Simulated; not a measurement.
# Single-point calculation, with input and output: Na₇Cl₈ (charge −1)

Na₇Cl₈ (defect cell, 15 atoms in the cell, total charge −1), computed with DFT PBE, scalar-relativistic, plane waves, PAW, no spin polarisation.

The structure derives from an entry of the Crystallography Open Database. It belongs to a series of runs on one base structure; here: half-way along the straight path, unrelaxed. Figures and captions count atoms from 1; the log counts them from 0 in places.

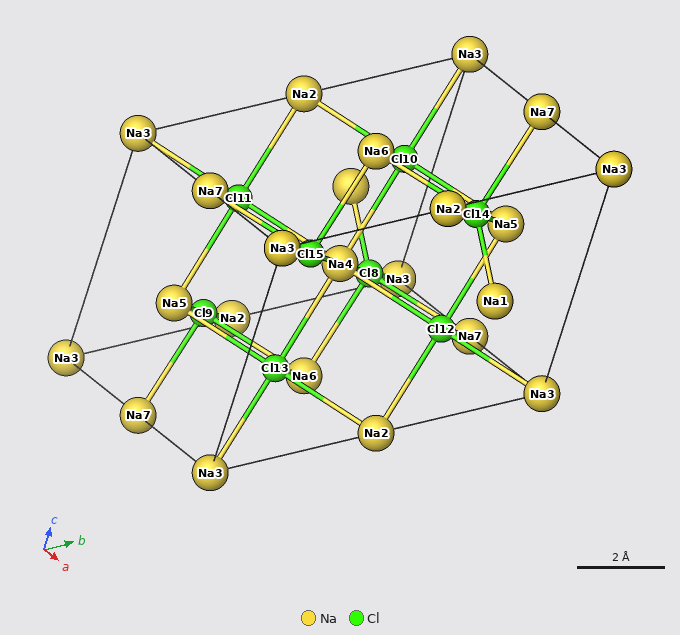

Figure 1. The structure (ball-and-stick view of the cell of the calculation, seen at an oblique angle; atoms are numbered from 1 in the order of the input).

Input
```yaml
crystal:
  lattice:
    - [-5.695574787, 0.0, 5.695574787]
    - [-5.695574787, -5.695574787, 0.0]
    - [0.0, -5.695574787, 5.695574787]
  atoms:
    - { symbol: Na, position: [0.0, -0.25, 0.5] }
    - { symbol: Na, position: [0.0, 0.5, 0.0] }
    - { symbol: Na, position: [0.0, 0.0, 0.0] }
    - { symbol: Na, position: [0.5, 0.5, 0.5] }
    - { symbol: Na, position: [0.5, 0.0, 0.5] }
    - { symbol: Na, position: [0.5, 0.5, 0.0] }
    - { symbol: Na, position: [0.5, 0.0, 0.0] }
    - { symbol: Cl, position: [0.2566607551, 0.7499998993, 0.2433392449] }
    - { symbol: Cl, position: [0.2566607551, 0.2500001007, 0.2433392449] }
    - { symbol: Cl, position: [0.2533304279, 0.7466695721, 0.7533304279] }
    - { symbol: Cl, position: [0.2533303272, 0.2466696728, 0.7533303272] }
    - { symbol: Cl, position: [0.7466696728, 0.7533303272, 0.2466696728] }
    - { symbol: Cl, position: [0.7466695721, 0.2533304279, 0.2466695721] }
    - { symbol: Cl, position: [0.7433392449, 0.7499998993, 0.7566607551] }
    - { symbol: Cl, position: [0.7433392449, 0.2500001007, 0.7566607551] }
total_charge: -1
basis:
  ecutwfc: 420
kpoints:
  mp_grid: { grid: [4, 4, 4] }
hamiltonian:
  xc: pbe
scf:
  occupations: { method: gaussian, width: 0.05 }
output:
  forces: true
  stress: true
  eigenvalues: true
  write_density: true
  write_potential: true
  elf: true
  volumetric_format: npy
```

Machine: 4 threads of Intel Xeon @ 2.90GHz (Ice Lake), 192 GiB of memory available, shared host.

Launched with:
```bash
dft run input.yaml --threads 4 --pin off --max-ram 9216MiB --backend cpu --events-out ev --progress --plain --runs-dir out
```

Output
```
Warning: the atoms were moved onto the symmetric positions of the space group found under crystal.symmetry.tolerance 1.0e-5 (fractional; no operation is sought that the atoms, as they stand in a round, miss by more than twice it, and no atom is moved by as much as it), and the run uses the moved positions. Before a round's move an operation carried an atom to 1.62e-6 Å from where it should land, the largest such distance. Atom 7 (counting from 0) moved farthest, by 8.11e-7 Å; the longest move in fractions of the cell, of whichever atom, is 0.01 of the tolerance, in 1 round. To run the atoms as typed, lower crystal.symmetry.tolerance until the operations that they miss are no longer found, or set crystal.symmetry.detect: false (a key that needs symmetry detection or time reversal refuses this as the deck is read). The positions used, in the order of the run's atom list: position: [0.0, -0.25, 0.5]; position: [0.0, 0.5, 0.0]; position: [0.0, 0.0, 0.0]; position: [0.5, 0.5, 0.5]; position: [0.5, 0.0, 0.5]; position: [0.5, 0.5, 0.0]; position: [0.5, 0.0, 0.0]; position: [0.2566607551, 0.75, 0.2433392449]; position: [0.2566607551, 0.25, 0.2433392449]; position: [0.25333037755, 0.74666962245, 0.75333037755]; position: [0.25333037755, 0.24666962245000001, 0.75333037755]; position: [0.74666962245, 0.75333037755, 0.24666962245]; position: [0.74666962245, 0.25333037755, 0.24666962245]; position: [0.7433392449, 0.75, 0.7566607551]; position: [0.7433392449, 0.25, 0.7566607551];
Engine: dft, x86_64-unknown-linux-gnu
Pseudopotentials: kind: paw
Pseudopotential: Na, paw, valence charge 9, recommended cutoff 420 eV (normal), Na.paw
Pseudopotential: Cl, paw, valence charge 7, recommended cutoff 420 eV (normal), Cl.paw
Functional definition: PBE
  parameter kappa = 0.804
  parameter beta = 0.06672455060314922
  exchange = pbe_x(kappa = kappa, mu = beta*pi^2/3)
  correlation = pbe_c(beta = beta)
Crystal: 15 atoms, lattice volume = 369.524 Å³
Basis set: ecut = 420 eV, 7239 PW (Γ), exchange–correlation on 108×108×108 points (8 copies of the dense FFT grid, shifted against one another)
Bands: 75, of which v1, the nominal top of the filled ones, is band 60 counted from 1 (59 counted from 0)
Symmetry: 8 space group operations
Space group: Immm (ITA 71), of the structure as read, at distance tolerance 7.2e-5 Å
k-points: 18 of 64
Non-local potential: Na, projectors of the file, l = 0: 3, l = 1: 2, l = 2: 1
Non-local potential: Cl, projectors of the file, l = 0: 2, l = 1: 2, l = 2: 2
PAW form: soft (Blöchl's): semilocal exchange-correlation on the pseudo side does not see the compensation charge
PAW one-centre angular grid: Na, 110 points (default); XC on 64 Gauss nodes
PAW one-centre angular grid: Cl, 110 points (default); XC on 64 Gauss nodes
Initial density: superposition of atomic densities (neutral atoms scaled as one to the charged cell's electrons: chi_scale 0, normalization atom), corrected by the library's trained network
Initial wavefunctions: pseudopotential atomic-orbital guess
Functional: x = pbe(κ = 0.804, μ = 0.2195149727645171), c = pbe(β = 0.06672455060314922)
SCF iter   1: F=—  HF=-19062.764576 eV  |F-HF|=—  |Δ(HF+E_count)|=         —  Δρ=1.54e-2  dr2=7.85e-1  ethr=1.77e-3  ⟨swp⟩=6.8  Hψ=5920  notcnv=0  defer=40
preconditioner: auto → Resta (q_TF=auto, 2.262 Å⁻¹)  ε∞=2.1  [insulator: Δε(μ)=4.831 eV  Ē_g=18.590 eV  σ=0.050 eV  W_gap=1.00  n_scr=64 (ndim 8)  ℏωp=19.9 eV  f_vac=0.085  D(μ)=0.00/eV (n_scr^D=0)  ε∞_Penn≈2.1]
SCF iter   2: F=—  HF=-19062.401773 eV  |F-HF|=—  |Δ(HF+E_count)|=   3.63e-1  Δρ=4.56e-3  dr2=1.30e-1  ethr=6.54e-4  ⟨swp⟩=2.8  Hψ=2717  notcnv=0  defer=136
SCF iter   3: F=—  HF=-19062.336060 eV  |F-HF|=—  |Δ(HF+E_count)|=   6.57e-2  Δρ=1.35e-3  dr2=1.60e-2  ethr=1.08e-4  ⟨swp⟩=3.7  Hψ=2319  notcnv=0  defer=136
SCF iter   4: F=—  HF=-19062.328155 eV  |F-HF|=—  |Δ(HF+E_count)|=   7.91e-3  Δρ=2.71e-4  dr2=2.84e-4  ethr=1.33e-5  ⟨swp⟩=2.6  Hψ=2481  notcnv=0  defer=138
SCF iter   5: F=—  HF=-19062.328299 eV  |F-HF|=—  |Δ(HF+E_count)|=   1.44e-4  Δρ=7.88e-5  dr2=2.61e-5  ethr=2.37e-7  ⟨swp⟩=2.0  Hψ=1745  notcnv=0  defer=138
SCF iter   6: F=—  HF=-19062.328604 eV  |F-HF|=—  |Δ(HF+E_count)|=   3.05e-4  Δρ=1.52e-5  dr2=6.94e-7  ethr=2.18e-8  ⟨swp⟩=2.0  Hψ=1786  notcnv=0  defer=138
SCF iter   7: F=-19062.328607 eV  HF=-19062.328606 eV  |F-HF|=4.18e-8  |Δ(HF+E_count)|=   2.12e-6  Δρ=3.35e-6  dr2=4.51e-8  ethr=8.33e-11  ⟨swp⟩=18.3  Hψ=12125  notcnv=0
SCF 1 converged in 7 iterations: F = -19062.328607 eV  dr2 = 4.51e-8
  greatest PAW one-centre occupation: 1.000 electrons in one spin orbital (limit 2), on the Na atom at site 0 (counted from 0), in its partial waves of l = 1
SCF converged after 7 iterations
Free energy (F): -19062.328607 eV
Harris-Foulkes:  -19062.328606 eV  (|F-HF|=4.18e-8)
Internal energy: -19062.328607 eV  (E = F + TS)
E sigma→0 (E₀):  -19062.328607 eV
Fermi energy:    3.282462 eV
--- Per-component energies (eV) ---
  E_band       = -1755.665665
  E_kinetic    = 2154.264579
  E_local      = -11780.276040  (includes V_loc(G=0)·N_el)
  E_nonlocal   = 1036.618596
  E_hartree    = 4216.545086
  E_xc         = -1144.766051
  E_vxc        = -1346.033129  (∫ρ·V_xc dr)
  E_paw        = -7117.228265  (= ΣΔE_a)
  E_vpaw       = -253.339656  (= ΣTr[D̂ρ^β])
  E_aug_tail   = 0.000485  (compensation charges beyond the density's cutoff)
  E_ewald      = -6427.486997
  E_smearing   = -0.000000  (= −TS)
  E_closure    = -0.000000  (closes the sum)
  E_deformation_potential = -9.147229  (in the stress; not in F)
  Σ components = -19062.328607   (vs F -19062.328607, Δ=0.00e0)
--- Forces (eV/Å), atoms counted from 1 ---
  atom   1  Na     0.00000000    -0.00000000     0.00000000
  atom   2  Na     0.08151116    -0.08151116     0.36721635
  atom   3  Na    -0.08151116     0.08151116    -0.36721635
  atom   4  Na    -0.08151116     0.08151116     0.36721635
  atom   5  Na     0.08151116    -0.08151116    -0.36721635
  atom   6  Na     0.24519432     0.24519432     0.00000000
  atom   7  Na    -0.24519432    -0.24519432     0.00000000
  atom   8  Cl    -3.16879517     3.16879517     0.00000000
  atom   9  Cl    -0.11928106     0.11928106     0.00000000
  atom  10  Cl     0.06879267     0.06879267    -0.05700092
  atom  11  Cl    -0.06879267    -0.06879267    -0.05700092
  atom  12  Cl    -0.06879267    -0.06879267     0.05700092
  atom  13  Cl     0.06879267     0.06879267     0.05700092
  atom  14  Cl     3.16879517    -3.16879517     0.00000000
  atom  15  Cl     0.11928106    -0.11928106     0.00000000
  max |Σ_I F_I| component: 3.75e-16 eV/Å
--- Stress (GPa, compression-positive) ---
        3.132345      -4.462313       0.000000
       -4.462313       3.132345       0.000000
        0.000000      -0.000000      -0.993453
  P = ⅓ Tr σ = 1.7571 GPa (17.571 kbar)
--- Band table (eV; the first three rows and the last of 18) ---
  k-point 0: bands = ["-48.9462", "-48.8614", "-48.8612", "-48.8612", "-48.8609", "-48.4979", "-48.4977", "-21.1846", "-20.8679", "-20.8294", "-20.7891", "-20.7864", "-20.7846", "-20.7796", "-20.7781", "-20.7771", "-20.7745", "-20.7722", "-20.7721", "-20.7708", "-20.7706", "-20.7693", "-20.4235", "-20.4227", "-20.4225", "-20.4143", "-20.4108", "-20.4093", "-12.6415", "-12.2917", "-12.0318", "-11.9181", "-11.9164", "-11.8640", "-11.0764", "-11.0040", "-1.8025", "-1.7332", "-1.6000", "-1.3282", "-1.2109", "-1.0135", "-0.8770", "-0.5285", "-0.4591", "-0.3591", "-0.2623", "-0.1033", "-0.0970", "-0.0615", "0.0917", "0.0990", "0.1074", "0.1115", "0.6217", "0.6458", "0.8059", "0.8112", "0.8877", "1.1782", "5.3867", "7.2652", "7.5141", "7.6768", "7.8140", "7.9783", "7.9845", "8.0352", "8.7260", "8.7435", "8.7743", "10.2896", "10.5308", "10.5697", "10.8022"]
  k-point 1: bands = ["-48.9462", "-48.8613", "-48.8612", "-48.8611", "-48.8610", "-48.4979", "-48.4977", "-21.1846", "-20.8678", "-20.8294", "-20.7878", "-20.7845", "-20.7838", "-20.7803", "-20.7798", "-20.7779", "-20.7740", "-20.7728", "-20.7722", "-20.7710", "-20.7706", "-20.7695", "-20.4236", "-20.4228", "-20.4225", "-20.4145", "-20.4108", "-20.4093", "-12.6097", "-12.3235", "-12.0152", "-11.9371", "-11.9093", "-11.8717", "-11.0704", "-11.0149", "-1.6458", "-1.6307", "-1.4528", "-1.2451", "-1.1200", "-0.9532", "-0.8735", "-0.6346", "-0.5442", "-0.3815", "-0.2608", "-0.1880", "-0.1140", "-0.0732", "-0.0641", "-0.0609", "0.0639", "0.0897", "0.5154", "0.6699", "0.6949", "0.7879", "0.8479", "1.0377", "5.8415", "7.2798", "7.8381", "8.0583", "8.1277", "8.2101", "8.2360", "8.2490", "8.9646", "9.0095", "9.0640", "10.1088", "10.1356", "10.2619", "10.3238"]
  k-point 2: bands = ["-48.9462", "-48.8613", "-48.8613", "-48.8610", "-48.8610", "-48.4979", "-48.4977", "-21.1846", "-20.8677", "-20.8295", "-20.7846", "-20.7834", "-20.7820", "-20.7820", "-20.7815", "-20.7800", "-20.7740", "-20.7727", "-20.7725", "-20.7715", "-20.7701", "-20.7700", "-20.4237", "-20.4228", "-20.4225", "-20.4146", "-20.4108", "-20.4093", "-12.5684", "-12.3642", "-11.9781", "-11.9771", "-11.8952", "-11.8864", "-11.0604", "-11.0297", "-1.4779", "-1.4514", "-1.1290", "-1.0469", "-1.0462", "-1.0192", "-0.9392", "-0.9305", "-0.4828", "-0.4589", "-0.3707", "-0.3251", "-0.2045", "-0.1902", "-0.0572", "-0.0558", "0.0180", "0.0423", "0.4257", "0.5088", "0.7413", "0.7853", "0.7929", "0.9007", "6.6787", "6.8242", "8.4020", "8.5059", "8.5264", "8.5324", "8.5565", "8.6670", "9.2372", "9.3790", "9.5531", "9.6790", "9.7623", "9.7879", "9.9441"]
  k-point 17: bands = ["-48.9462", "-48.8614", "-48.8612", "-48.8611", "-48.8609", "-48.4979", "-48.4977", "-21.1846", "-20.8677", "-20.8295", "-20.7910", "-20.7843", "-20.7843", "-20.7795", "-20.7785", "-20.7767", "-20.7754", "-20.7717", "-20.7711", "-20.7710", "-20.7709", "-20.7693", "-20.4239", "-20.4229", "-20.4227", "-20.4145", "-20.4108", "-20.4093", "-12.6164", "-12.2931", "-12.0396", "-11.9295", "-11.9270", "-11.8544", "-11.0952", "-11.0041", "-1.5450", "-1.1299", "-1.1249", "-1.0572", "-1.0222", "-0.9709", "-0.8608", "-0.8215", "-0.7914", "-0.4633", "-0.3853", "-0.2598", "-0.2357", "-0.1882", "0.0258", "0.0380", "0.0824", "0.0896", "0.1759", "0.2502", "0.3832", "0.6541", "0.7513", "1.1338", "7.1432", "7.4912", "8.1168", "8.4943", "8.6567", "8.7690", "8.8613", "9.1227", "9.2112", "9.4216", "9.8803", "10.0142", "10.1500", "10.1914", "10.2017"]
```

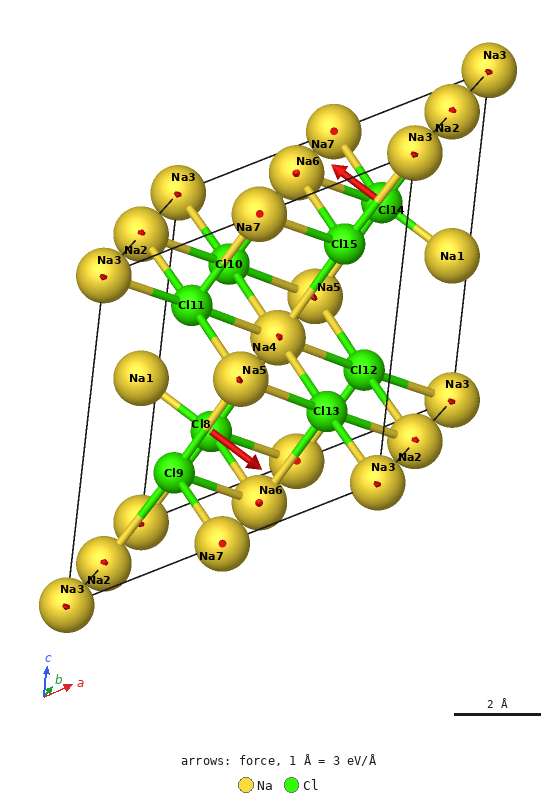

Figure 2. Forces on the atoms as red arrows (ball-and-stick view of the cell of the calculation, seen slightly off an axis; atoms are numbered from 1 in the order of the input); the smallest are left out. The largest act on Cl8, Cl14 (4.48 eV/Å). The geometry is not a stationary point of this energy.

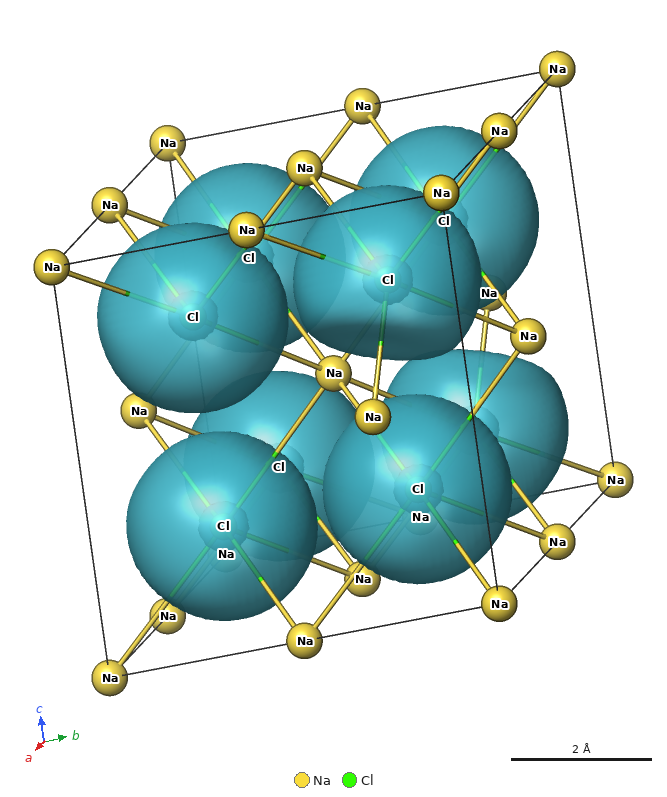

Figure 3. Isosurface of the ELF at 0.65 (cyan), seen slightly off an axis. Only the valence region is drawn (cores and ρ < 0.01 e/Å³ removed). Sticks mark near contacts. The outline is the calculation cell. Values along the shortest contacts: Na–Cl (2.07 Å): the ELF is about 0.40 at the midpoint. In a PAW calculation such maps are meaningful between the atoms, not at the nuclei.

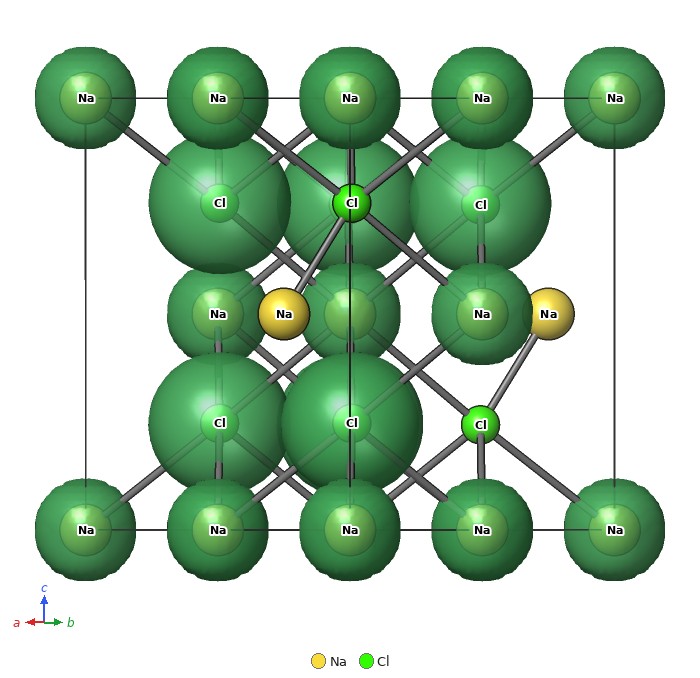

Figure 4. Isosurface of the valence pseudo-density at 0.4 e/Å³ (green), seen along [110]. Sticks mark near contacts. The outline is the calculation cell. At this value the density breaks into separate islands; it holds about 80 % of the electrons treated as valence (semicore included). On the grid the lowest density along these lines, outside the cores, is 0.49 e/Å³ (Na–Cl, 2.07 Å).

Summary

| quantity | value |
| --- | --- |
| outcome | converged |
| electrons treated | 120 |
| free energy | −19062.3286 eV |
| Fermi energy | 3.282 eV |
| gap on the k-point mesh | 4.21 eV |
| pressure | 1.76 GPa |
| largest force (length of the vector) | 4.481 eV/Å |
| wall time | 16 s (CPU time 56 s) |
| peak memory | 1.1 GiB |

Notes

The program warns: the structure was made exactly symmetric.
